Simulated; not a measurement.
# Optical spectrum of MgTe, level by level

How far do the settings move the optical read-outs of MgTe?

Main program and level: unnamed code; DFT, PBE, plane-wave PAW, default files, scalar-relativistic, independent-particle optical response without local fields.

In doubt: masses and optical values from hybrid runs of this build are listed as unsure, which bears on optical spectra.

### 1. Starting point

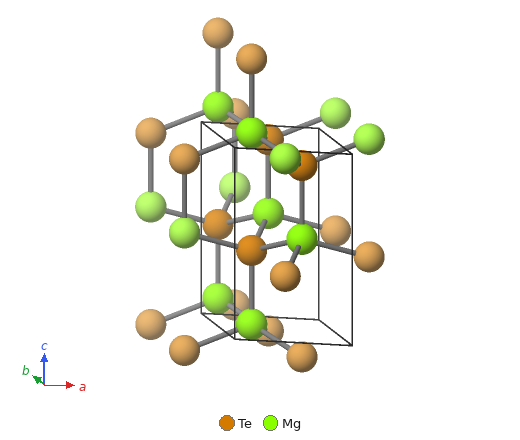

The cell as given, slightly off an axis (tellurium orange, magnesium green). 1×2×1 cells are drawn. Some periodic images of atoms are drawn too.

Structure file:

```cif
data_structure
_symmetry_space_group_name_H-M 'P 1'
_symmetry_Int_Tables_number 1
_cell_length_a 4.5200
_cell_length_b 4.5200
_cell_length_c 7.3300
_cell_angle_alpha 90.000
_cell_angle_beta 90.000
_cell_angle_gamma 120.000
_cell_volume 129.69
loop_
_atom_site_label
_atom_site_type_symbol
_atom_site_fract_x
_atom_site_fract_y
_atom_site_fract_z
_atom_site_occupancy
Te1 Te 0.66667 0.33333 0.88500 1
Te2 Te 0.33333 0.66667 0.38500 1
Mg3 Mg 0.66667 0.33333 0.50000 1
Mg4 Mg 0.33333 0.66667 0.00000 1
```

### 2. Spectrum

With the density converged, the vertical transitions are summed over the zone.

File input.yaml:

```yaml
crystal:
  lattice:
    - [4.52, 0.0, 0.0]
    - [-2.26, 3.9144348251, 0.0]
    - [0.0, 0.0, 7.33]
  atoms:
    - { symbol: Te, position: [0.6666666667, 0.3333333333, 0.885] }
    - { symbol: Te, position: [0.3333333333, 0.6666666667, 0.385] }
    - { symbol: Mg, position: [0.6666666667, 0.3333333333, 0.5] }
    - { symbol: Mg, position: [0.3333333333, 0.6666666667, 0.0] }
kpoints:
  mp_grid: { grid: [6, 6, 3] }
scf:
  occupations: { method: fixed }
hamiltonian:
  xc: pbe
  pseudopotentials: { kind: paw }
output:
  optics:
    e_range: [0, 20]
    de: 0.05
    sigma: 0.1
    nscf_kmesh: { grid: [9, 9, 4] }
    bands: { spectra_wanted_up_to: 20 }
```

The run is started by

```bash
> dft run input.yaml --threads 4 --pin off --max-ram 8192MiB --backend cpu --events-out ev --progress --plain --runs-dir out
```

Numbers of over 12 decimals in the logs are rounded to 6 here.

Log:

```text
[...]
Crystal: 4 atoms, lattice volume = 129.691 Å³
Basis set: ecut = 420 eV, 2539 PW (Γ)
Bands: 32, of which v1, the nominal top of the filled ones, is band 26 counted from 1 (25 counted from 0)
[...]
Space group: P63mc (ITA 186), of the structure as read, at distance tolerance 5.1e-5 Å
k-points: 14 of 108 (time reversal used)
[...]
preconditioner: auto → Resta (q_TF=auto, 2.343 Å⁻¹)  ε∞=3.2  [insulator: Δε(μ)=2.552 eV  Ē_g=8.717 eV  n_scr=22 (ndim 8)  ℏωp=13.0 eV  f_vac=0.097  ε∞_Penn≈3.2]
[...]
SCF 1 converged in 10 iterations: F = -17810.976778 eV  dr2 = 1.52e-12
[...]
SCF converged after 10 iterations
Free energy (F): -17810.976778 eV
[...]
Fermi energy:    4.819026 eV
[...]
(head of the table of spectra)
# eps_inf(xx yy zz) = 6.028226 6.028226 6.169202
# eps_inf_bands = all
# eps_inf_summed_bands(xx yy zz) = 5.988982 5.988982 6.130296
# eps_inf_completed(xx yy zz) = 6.028226 6.028226 6.169202
# k_sum = mesh_cells
# eps2_relative_error = 0.0011
# eps_inf_relative_error = 0.0037
# f_sum_n_eff(xx yy zz) = 28.683902 28.683902 28.832335 of n_electrons = 52.000000
# f_sum_n_eff_momentum_only(xx yy zz) = 16.310935 16.310935 16.338669
# n_bands = 85
# n_bands_set_by = photon_energy
# valid_up_to_ev = 28.594695
# evaluated_top_ev = 106.000000
# all_electron_strengths = true
# band_completion = completed
# lanczos_steps = 6
# wanted_up_to_ev = 20.000000
# change_inside_cells = 0.0004 (estimated)
```

It took 64 s on 4 threads of AMD EPYC 7R13 (Zen 3), shared host; peak memory 1.5 GiB; 4.2 min of CPU time.

Numbers from this step:

```
electronic dielectric constant ε∞, mean over x, y and z (by symmetry where fewer were run)                                                          : 6.075
absorption onset, first axis (α over 10⁴ cm⁻¹, or the direct gap if that lies higher)                                                               : 2.743 eV
main peak of Im epsilon, first axis                                                                                                                 : 4.566 eV
centre of weight of the strongest loss peak in the window                                                                                           : 14.13 eV
photocurrent from vertical transitions in a film 500 nm thick on a perfect mirror (two passes), AM1.5G, no front reflection, all carriers collected : 3.778 mA/cm²
least direct gap on the mesh                                                                                                                        : 2.561 eV
bands summed                                                                                                                                        : 85
spectra valid up to                                                                                                                                 : 28.59 eV
program's estimate of the k-sum error in Im epsilon                                                                                                 : 0.11 %
electrons in the f-sum                                                                                                                              : 28.68
```

The Im ε has structure finer than the step of the table below, so its rows give means over 1 eV, whole bins alone (the curve runs from 0 to 20 eV). Peaks (eV: height): E ∥ x or y 4.5: 21.4; E ∥ z 4.5: 19.0, 5.2: 13.2.

Im ε against photon energy; means over each step:

| photon energy (eV) | E ∥ x or y | E ∥ z |
| --- | --- | --- |
| 1 | 0 | 0 |
| 2 | 0 | 0.00199 |
| 3 | 0.586 | 0.858 |
| 4 | 7.67 | 10.2 |
| 5 | 13.2 | 11.7 |
| 6 | 8.73 | 8.15 |
| 7 | 5.30 | 5.00 |
| 8 | 2.73 | 2.70 |
| 9 | 1.45 | 1.35 |
| 10 | 0.869 | 0.906 |
| 11 | 0.531 | 0.623 |
| 12 | 0.428 | 0.458 |
| 13 | 0.458 | 0.371 |
| 14 | 0.343 | 0.328 |
| 15 | 0.341 | 0.338 |
| 16 | 0.257 | 0.252 |
| 17 | 0.196 | 0.216 |
| 18 | 0.157 | 0.169 |
| 19 | 0.130 | 0.132 |

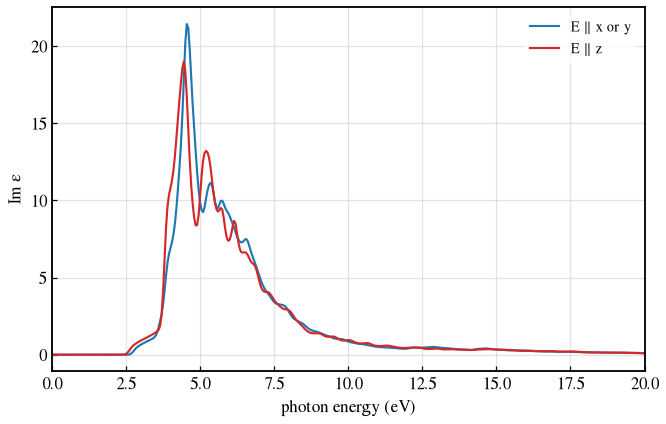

Im ε against photon energy.

### 3. Base functional on a coarse mesh, 5×5×3

A hybrid is affordable only on a coarse mesh and without interpolation, so the base functional is run as a yardstick in that way too.

input.yaml, the sections that differ from step 2:

```yaml
kpoints:
  mp_grid: { grid: [4, 4, 2] }
scf:
  occupations: { method: fixed }
  n_extra_bands: 16
output:
  optics:
    e_range: [0, 12]
    de: 0.05
    sigma: 0.2
    nscf_kmesh: { grid: [5, 5, 3] }
    kdotp_interpolation: "off"
    bands: scf
# crystal, hamiltonian: as in step 2
```

Log:

```text
[...]
Crystal: 4 atoms, lattice volume = 129.691 Å³
Basis set: ecut = 420 eV, 2539 PW (Γ)
Bands: 42, of which v1, the nominal top of the filled ones, is band 26 counted from 1 (25 counted from 0)
[...]
k-points: 8 of 32
[...]
SCF 1 converged in 9 iterations: F = -17810.948987 eV  dr2 = 1.01e-12
[...]
SCF converged after 9 iterations
Free energy (F): -17810.948987 eV
[...]
Fermi energy:    4.826055 eV
[...]
(head of the table of spectra)
# eps_inf(xx yy zz) = 6.233065 6.233065 6.224461
# eps_inf_bands = summed_by_request
# eps_inf_summed_bands(xx yy zz) = 6.233065 6.233065 6.224461
# k_sum = mesh_points (output.optics.kdotp_interpolation: off)
# eps_inf_relative_error = 0.0790
# f_sum_n_eff(xx yy zz) = 16.966380 16.966380 16.746071 of n_electrons = 52.000000
# f_sum_n_eff_momentum_only(xx yy zz) = 13.727566 13.727566 13.535873
# n_bands = 42
# valid_up_to_ev = 10.226647
# loss_band_truncation_warned_of = loss_summed_bands_xx loss_summed_bands_yy loss_summed_bands_zz
# evaluated_top_ev = 89.200000
# all_electron_strengths = true
```

Run time: 2.5 s. Hardware: 4 threads; peak memory 0.45 GiB; 8 s of CPU time.

This step gave:

| Quantity | Value |
| --- | --- |
| electronic dielectric constant ε∞, mean over x, y and z (by symmetry where fewer were run) | 6.230 |
| least direct gap on the mesh | 2.559 eV |
| bands summed | 42 |
| spectra valid up to | 10.23 eV |
| electrons in the f-sum | 16.97 |

The sum runs over mesh points 0.32 Å⁻¹ apart with no interpolation, so peaks are partly noise of the mesh and static values carry its error.

The runs together, line E ∥ x or y. Im ε, E ∥ x or y against photon energy; read off at these points:

| photon energy (eV) | base run | base functional on a coarse mesh, 5×5×3 |
| --- | --- | --- |
| 2.0 | 0 | 0 |
| 4.0 | 6.93 | 7.37 |
| 4.6 | 21.2 | 27.4 |
| 5.4 | 11.0 | 6.03 |
| 6.0 | 8.97 | 6.17 |
| 8.0 | 2.77 | 2.62 |
| 10.0 | 0.849 | 0.992 |
| 12.0 | 0.396 | - |
| 14.0 | 0.317 | - |
| 16.0 | 0.269 | - |
| 18.0 | 0.153 | - |
| 20.0 | 0.104 | - |

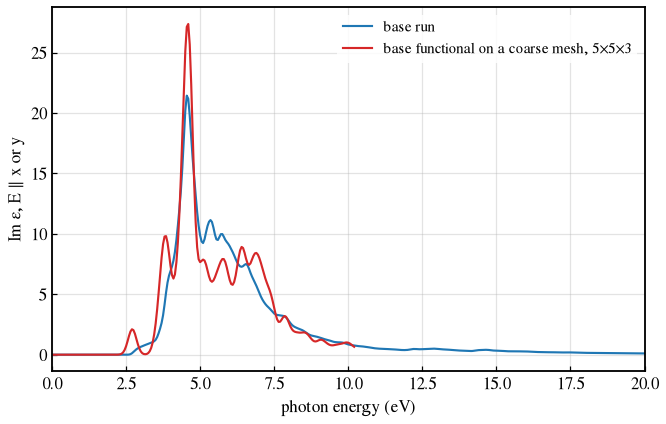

Im ε, E ∥ x or y against photon energy.

ε∞ goes from 6.08 to 6.23 and the least direct gap stays at 2.56 eV, in 3.9 % of the base run's time. The lines are 0.2 eV wide here and 0.1 eV there, which moves peaks by itself. This run lacks the estimate for the higher bands; the summed bands alone gave 6.04 in the other.

### 4. Hybrid HSE06

A hybrid functional mixes in exact exchange, which opens the gap towards quasiparticle values at a higher cost.

This step: DFT, HSE06, plane-wave PAW, default files, scalar-relativistic, independent-particle optical response without local fields.

input.yaml: that of step 3 with these lines changed.

```diff
@@ -16,3 +16,3 @@
 hamiltonian:
-  xc: pbe
+  xc: hse06
   pseudopotentials: { kind: paw }
@@ -24,3 +24,2 @@
     nscf_kmesh: { grid: [5, 5, 3] }
-    kdotp_interpolation: "off"
     bands: scf
```

Log:

```text
[...]
Crystal: 4 atoms, lattice volume = 129.691 Å³
Basis set: ecut = 420 eV, 2539 PW (Γ)
Bands: 42, of which v1, the nominal top of the filled ones, is band 26 counted from 1 (25 counted from 0)
[...]
k-points: 8 of 32
[...]
SCF 4 converged in 3 iterations: F = -17820.906688 eV  dr2 = 6.50e-12
[...]
Free energy (F): -17820.906688 eV
[...]
Fermi energy:    4.295536 eV
[...]
(head of the table of spectra)
# eps_inf(xx yy zz) = 5.048026 5.048026 5.066167
# eps_inf_bands = summed_by_request
# eps_inf_summed_bands(xx yy zz) = 5.048026 5.048026 5.066167
# k_sum = mesh_points (a hybrid's exchange is known at the k-points alone)
# f_sum_n_eff(xx yy zz) = 18.745337 18.745337 18.539569 of n_electrons = 52.000000
# f_sum_n_eff_momentum_only(xx yy zz) = 12.066852 12.066852 11.940691
# n_bands = 42
# valid_up_to_ev = 8.220706
[...]
# evaluated_top_ev = 95.550000
# all_electron_strengths = true
```

Elapsed: 3.6 min, on 4 threads; peak memory 1.5 GiB.

Numbers from this step:

```
electronic dielectric constant ε∞, mean over x, y and z (by symmetry where fewer were run) : 5.054
least direct gap on the mesh                                                               : 3.427 eV
spectra valid up to                                                                        : 8.221 eV
electrons in the f-sum                                                                     : 18.75
```

The sum runs over mesh points 0.32 Å⁻¹ apart with no interpolation, so peaks are partly noise of the mesh and static values carry its error.

The runs together, line E ∥ x or y. Table of Im ε, E ∥ x or y by photon energy; read off at these points:

| photon energy (eV) | yardstick | hybrid HSE06 |
| --- | --- | --- |
| 2.00 | 0 | 0 |
| 2.50 | 0.692 | 0 |
| 3.00 | 0.262 | 2.3e-4 |
| 3.50 | 2.59 | 1.20 |
| 3.85 | 9.81 | 0.284 |
| 4.00 | 7.37 | 0.0293 |
| 4.50 | 25.1 | 4.60 |
| 4.60 | 27.4 | 7.19 |
| 5.00 | 7.66 | 5.72 |
| 5.50 | 6.40 | 23.6 |
| 6.00 | 6.17 | 7.09 |
| 6.40 | 8.92 | 5.53 |
| 6.50 | 8.44 | 6.02 |
| 7.00 | 7.99 | 5.36 |
| 7.50 | 3.87 | 7.21 |
| 8.00 | 2.62 | 8.46 |
| 8.50 | 1.85 | - |
| 9.00 | 1.19 | - |
| 9.50 | 0.781 | - |
| 10.00 | 0.992 | - |

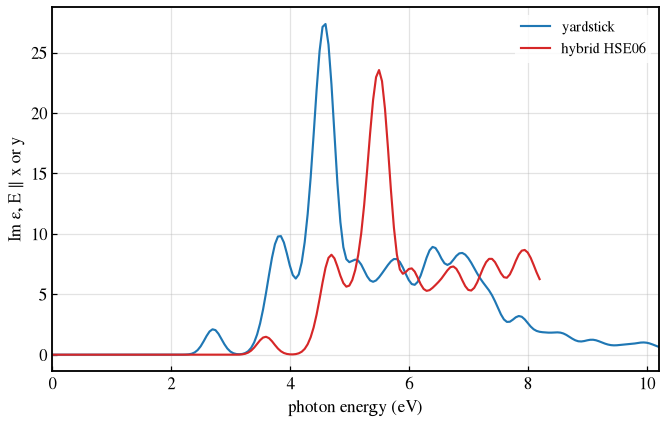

Im ε, E ∥ x or y against photon energy.

Against “base functional on a coarse mesh, 5×5×3”: ε∞ goes from 6.23 to 5.05 and the least direct gap goes from 2.56 to 3.43 eV, at 85 times that run's time.

### 5. Functional LDA

Another local or semilocal functional on the same cell shows how much of the result is the choice of functional.

This step: DFT, LDA, plane-wave PAW, default files, scalar-relativistic, independent-particle optical response without local fields.

input.yaml: that of step 4 with these lines changed.

```diff
@@ -11,8 +11,7 @@
 kpoints:
-  mp_grid: { grid: [4, 4, 2] }
+  mp_grid: { grid: [6, 6, 3] }
 scf:
   occupations: { method: fixed }
-  n_extra_bands: 16
 hamiltonian:
-  xc: hse06
+  xc: lda
   pseudopotentials: { kind: paw }
@@ -20,6 +19,6 @@
   optics:
-    e_range: [0, 12]
+    e_range: [0, 20]
     de: 0.05
-    sigma: 0.2
-    nscf_kmesh: { grid: [5, 5, 3] }
-    bands: scf
+    sigma: 0.1
+    nscf_kmesh: { grid: [9, 9, 4] }
+    bands: { spectra_wanted_up_to: 20 }
```

Log:

```text
[...]
Crystal: 4 atoms, lattice volume = 129.691 Å³
Basis set: ecut = 420 eV, 2539 PW (Γ)
Bands: 32, of which v1, the nominal top of the filled ones, is band 26 counted from 1 (25 counted from 0)
[...]
k-points: 14 of 108 (time reversal used)
[...]
SCF 1 converged in 9 iterations: F = -17460.968220 eV  dr2 = 3.81e-12
[...]
SCF converged after 9 iterations
Free energy (F): -17460.968220 eV
[...]
Fermi energy:    4.564260 eV
[...]
(head of the table of spectra)
# eps_inf(xx yy zz) = 6.299638 6.299638 6.438642
# eps_inf_bands = all
# eps_inf_summed_bands(xx yy zz) = 6.260253 6.260253 6.399623
# eps_inf_completed(xx yy zz) = 6.299638 6.299638 6.438642
# k_sum = mesh_cells
# eps2_relative_error = 0.0011
# eps_inf_relative_error = 0.0037
# f_sum_n_eff(xx yy zz) = 28.845699 28.845699 28.991143 of n_electrons = 52.000000
# f_sum_n_eff_momentum_only(xx yy zz) = 16.340723 16.340723 16.368291
# n_bands = 85
# n_bands_set_by = photon_energy
# valid_up_to_ev = 28.425837
# evaluated_top_ev = 105.150000
# all_electron_strengths = true
# band_completion = completed
# lanczos_steps = 6
# wanted_up_to_ev = 20.000000
# change_inside_cells = 0.0004 (estimated)
```

Run time: 64 s. Hardware: 4 threads; peak memory 1.6 GiB; 4.2 min of CPU time.

Read-outs, printed or worked out from the files:

```
electronic dielectric constant ε∞, mean over x, y and z (by symmetry where fewer were run)                                                          : 6.346
absorption onset, first axis (α over 10⁴ cm⁻¹, or the direct gap if that lies higher)                                                               : 2.499 eV
main peak of Im epsilon, first axis                                                                                                                 : 4.442 eV
centre of weight of the strongest loss peak in the window                                                                                           : 13.96 eV
photocurrent from vertical transitions in a film 500 nm thick on a perfect mirror (two passes), AM1.5G, no front reflection, all carriers collected : 6.413 mA/cm²
least direct gap on the mesh                                                                                                                        : 2.317 eV
bands summed                                                                                                                                        : 85
spectra valid up to                                                                                                                                 : 28.43 eV
electrons in the f-sum                                                                                                                              : 28.85
```

The Im ε, E ∥ x or y has structure finer than the step of the table below, so its rows give means over 1 eV, whole bins alone (the curve runs from 0 to 20 eV). Peaks (eV: height): base run 4.5: 21.4; functional LDA 4.5: 21.6.

The runs together, line E ∥ x or y. Im ε, E ∥ x or y against photon energy; means over each step:

| photon energy (eV) | base run | functional LDA |
| --- | --- | --- |
| 1 | 0 | 0 |
| 2 | 0 | 0.0149 |
| 3 | 0.586 | 0.998 |
| 4 | 7.67 | 10.6 |
| 5 | 13.2 | 11.8 |
| 6 | 8.73 | 8.41 |
| 7 | 5.30 | 4.94 |
| 8 | 2.73 | 2.59 |
| 9 | 1.45 | 1.36 |
| 10 | 0.869 | 0.820 |
| 11 | 0.531 | 0.499 |
| 12 | 0.428 | 0.413 |
| 13 | 0.458 | 0.452 |
| 14 | 0.343 | 0.336 |
| 15 | 0.341 | 0.349 |
| 16 | 0.257 | 0.259 |
| 17 | 0.196 | 0.201 |
| 18 | 0.157 | 0.161 |
| 19 | 0.130 | 0.134 |

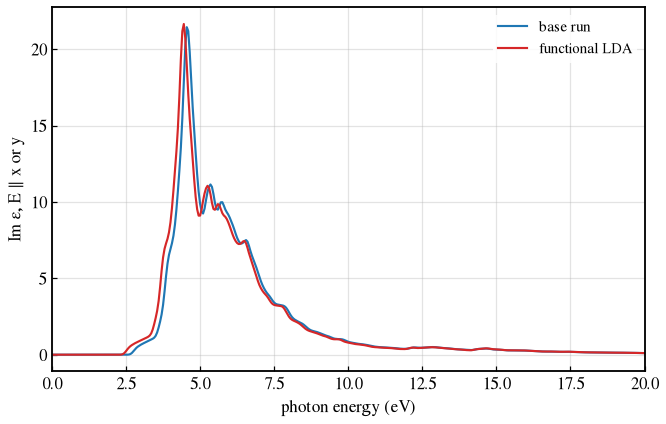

Im ε, E ∥ x or y against photon energy.

ε∞ goes from 6.08 to 6.35, the least direct gap goes from 2.56 to 2.32 eV, the onset goes from 2.74 to 2.50 eV and the main peak goes from 4.57 to 4.44 eV, at about the same cost.

(Continued in part 2 of 2.)

[Logs are printed without paths, hosts, clocks, repeated set-up lines and the standing remarks that a program may print on its own settings, such as how far it seeks lower states.]

[Hosts, paths, dates, database ids (printed as entryN), source tags and the programs' standing remarks are cut or masked in the printed files.]
